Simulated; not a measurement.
# LaCoO3 (Pm-3m): from the cell to its phonons, part 2 of 2

Wanted: vibrations and spectra of LaCoO3 (Pm-3m); the cell is already relaxed. After the zone centre comes a 2×2×2 q mesh on a 12×12×12 k mesh.

DFT PBEsol, scalar-relativistic, plane waves, PAW; PAW set soft_1.

So far. Step 2 (Modes at Γ): Before it was imposed, the acoustic sum rule was missed by 3.9e-5 eV/Å². Small misses are needed for a sound result but don't prove that mesh and cutoff are converged. The lowest optical mode is real, 43.3 cm⁻¹.

## Step 3: Response at finite wavevector (continued)

Interpolated from a 2×2×2 q mesh, rough between the solved points. The phonon branches at the labelled points (cm⁻¹):

```csv
point,branch 1,branch 2,branch 3,branch 4,branch 12,branch 13,branch 14,branch 15
Γ,0,0,0,43,185,578,578,578
X,86,86,131,131,353,572,572,656
M,-197,68,68,81,382,564,632,684
Γ,0,0,0,43,185,578,578,578
R,-223,-223,-223,115,359,627,627,710
X,86,86,131,131,353,572,572,656
jump to R,-223,-223,-223,115,359,627,627,710
M,-197,68,68,81,382,564,632,684
```

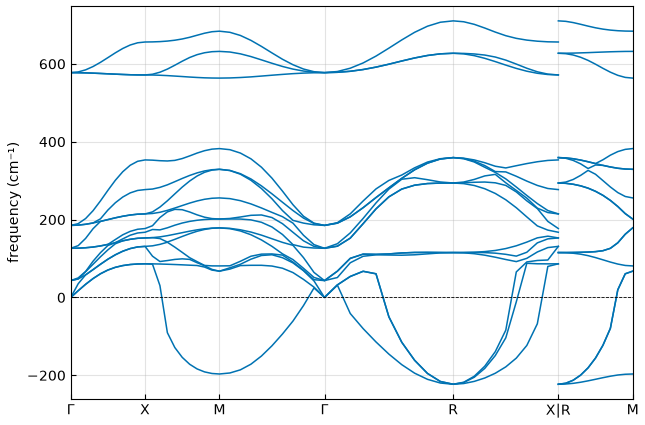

Phonon branches along the path.

The phonon density of states has structure finer than the step of the table below, so its rows give means over 50 cm⁻¹, whole bins alone (the curve runs from -225 to 715 cm⁻¹). Peaks (cm⁻¹: height): 95.0: 0.0662, 115.0: 0.0760, 225.0: 0.0390, 575.0: 0.0572, 655.0: 0.0186.

Tetrahedra on a 16×16×16 mesh, mean over bins of 10 cm-1. Interpolated from a 2×2×2 q mesh, rough between the solved points. Phonon density of states against wavenumber; means over each step:

```csv
wavenumber (cm⁻¹),phonon density of states (1/cm⁻¹/cell)
-200,0.00819
-150,0.00956
-100,0.00681
-50,0.00370
0,0.00331
50,0.00953
100,0.0558
150,0.0286
200,0.0238
250,0.0367
300,0.0340
350,0.0197
400,3.3e-4
450,0
500,0
550,0.00804
600,0.0323
650,0.0153
```

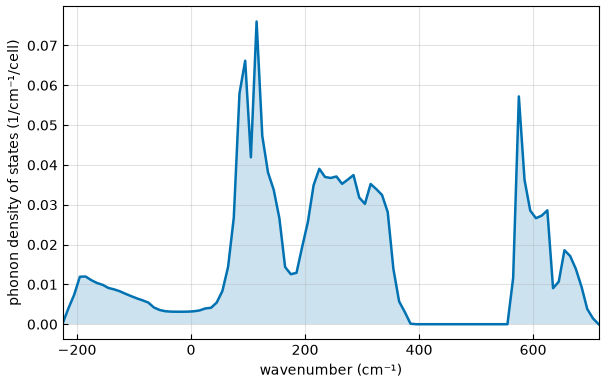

Phonon density of states against wavenumber.

The partial phonon density of states has structure finer than the step of the table below, so its rows give means over 100 cm⁻¹, whole bins alone (the curve runs from -232 to 740 cm⁻¹). Peaks (cm⁻¹: height): Co 318.5: 0.0221, 575.2: 0.0047; La 92.4: 0.0466; O -188.8: 0.0122, 147.4: 0.0217, 226.8: 0.0208, 342.9: 0.0152, 575.2: 0.0387, 660.7: 0.0174.

Phonopy on the run's constants, 15x15x15 mesh, Gaussian sigma 6.9 cm-1. Interpolated from a 2×2×2 q mesh, rough between the solved points. Table of partial phonon density of states by wavenumber; means over each step; values in 1/cm⁻¹/cell:

```csv
wavenumber (cm⁻¹),Co,La,O
-100,1.3e-5,1.5e-4,0.00689
0,7.5e-5,4.1e-4,0.00208
100,0.00110,0.0259,0.0143
200,0.00817,0.00233,0.0157
300,0.0183,0.00114,0.0138
400,6.5e-4,1.5e-5,0.00214
500,2.7e-6,0,1.6e-5
600,0.00159,0,0.0222
```

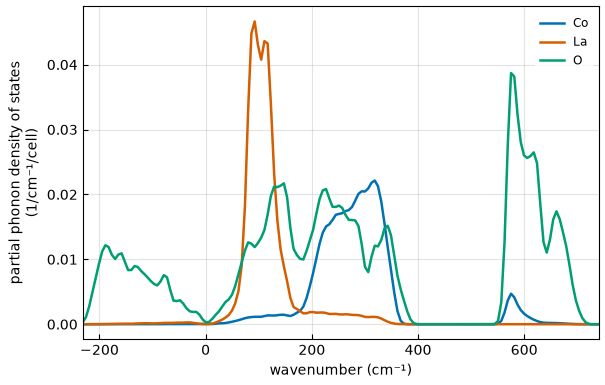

Partial phonon density of states, plotted against wavenumber.

Symmetry leaves 4 wavevectors to solve. The lowest mode among them, the acoustic zeros apart, lies at q = (-0.5, -0.5, -0.5) and is imaginary, 222.9i cm⁻¹, so the energy falls along it.

## Step 4: Another isotope

An isotope changes the mass and not the force constants, so no new electronic calculation is needed; the shifts show which modes move this element.

The same force constants with the mass of O changed from 15.999 to 17.999 u (phonopy, no LO-TO term). Both lists are sorted by frequency; levels can cross, so a row need not hold one and the same mode. Modes under 3 cm⁻¹ are left out. Isotope shifts, by row, the first 40 of 57 rows:

```csv
q,rank,natural mass (cm⁻¹),changed mass (cm⁻¹)
0 0 0,4,43.33,40.85
0 0 0,5,43.33,40.85
0 0 0,6,43.33,40.85
0 0 0,7,126.3,122.2
0 0 0,8,126.3,122.2
0 0 0,9,126.3,122.2
0 0 0,10,185.1,181.6
0 0 0,11,185.1,181.6
0 0 0,12,185.1,181.6
0 0 0,13,577.5,547.6
0 0 0,14,577.5,547.6
0 0 0,15,577.5,547.6
0 0 -0.5,1,86.43,86.43
0 0 -0.5,2,86.43,86.43
0 0 -0.5,3,131.2,123.7
0 0 -0.5,4,131.2,123.7
0 0 -0.5,5,152.9,144.7
0 0 -0.5,6,152.9,144.7
0 0 -0.5,7,167.5,157.9
0 0 -0.5,8,177,177
0 0 -0.5,9,214.6,212.1
0 0 -0.5,10,214.6,212.1
0 0 -0.5,11,277.1,276
0 0 -0.5,12,353.3,334.4
0 0 -0.5,13,571.6,543
0 0 -0.5,14,571.6,543
0 0 -0.5,15,656.2,618.7
0 -0.5 -0.5,1,-196.6,-185.3
0 -0.5 -0.5,2,67.46,66.02
0 -0.5 -0.5,3,67.46,66.02
0 -0.5 -0.5,4,80.99,80.99
0 -0.5 -0.5,5,178.7,168.5
0 -0.5 -0.5,6,178.7,168.5
0 -0.5 -0.5,7,201.5,194.1
0 -0.5 -0.5,8,201.5,194.1
0 -0.5 -0.5,9,255.7,253.2
0 -0.5 -0.5,10,329.2,329.2
0 -0.5 -0.5,11,329.2,329.2
0 -0.5 -0.5,12,382.4,360.5
0 -0.5 -0.5,13,563.5,536.5
```

A mode of this element alone would shift by -5.72 %. The highest zone-centre frequency without the field goes from 577.5 to 547.6 cm⁻¹ (-5.2 %). The product of the frequency ratios over all optical modes at Γ is 0.610; the product rule, (m/m′)^(3k/2) (M′/M)^(3/2) with k = 3 such atoms and M the mass of the cell, gives 0.610.

## Step 5: What came out

```json
{"space group (within 0.01 Å)": "Pm-3m", "volume per atom": "10.7 Å³", "electronic character": "no gap on this mesh", "highest optical zone-centre mode (no LO-TO term)": "577 cm⁻¹", "lowest optical zone-centre mode": "43.3 cm⁻¹", "lowest mode on the q mesh (acoustic ones at the zone centre apart)": "-223 cm⁻¹", "highest frequency": "710 cm⁻¹", "imaginary modes on the 2×2×2 q mesh": "yes"}
```

What this shows: Modes are clearly imaginary (beyond 10i cm⁻¹) at 2 of the 4 irreducible wavevectors, most at q = (-0.5, -0.5, -0.5) (222.9i cm⁻¹), so this structure is not a minimum of the energy. The optical modes at Γ span 43 to 577 cm⁻¹. The highest mode in this list at Γ, 577.5 cm⁻¹, is mostly motion of O (91 % of the kinetic energy). The q mesh stands for a supercell only 7.5 Å across, so branches between the solved wavevectors are rough. With no gap, or one that is small against the smearing, the frequencies hang on the k mesh and the smearing, most of all near Kohn anomalies. The phonon runs are without spin polarisation, although Co often carries a moment. Spin-orbit coupling is left out, which can matter for the heavy elements here. The PAW files were made for PBE and serve the other functionals too. These are harmonic frequencies at zero temperature: anharmonic shifts, linewidths and thermal expansion are left out.

The run (DFPT phonons, PBEsol, LaCoO3, 5 atoms, k-mesh 12×12×12, cutoff 420 eV, q-mesh 2×2×2) took 9.3 min on 4 threads of Intel Xeon Platinum 8259CL at 2.50GHz (Skylake/Cascade Lake), shared host.

[Logs are printed without paths, hosts, clocks, repeated set-up lines and the standing remarks that a program may print on its own settings, such as how far it seeks lower states.]

[Hosts, paths, dates, database ids (printed as entryN), source tags and the programs' standing remarks are cut or masked in the printed files.]
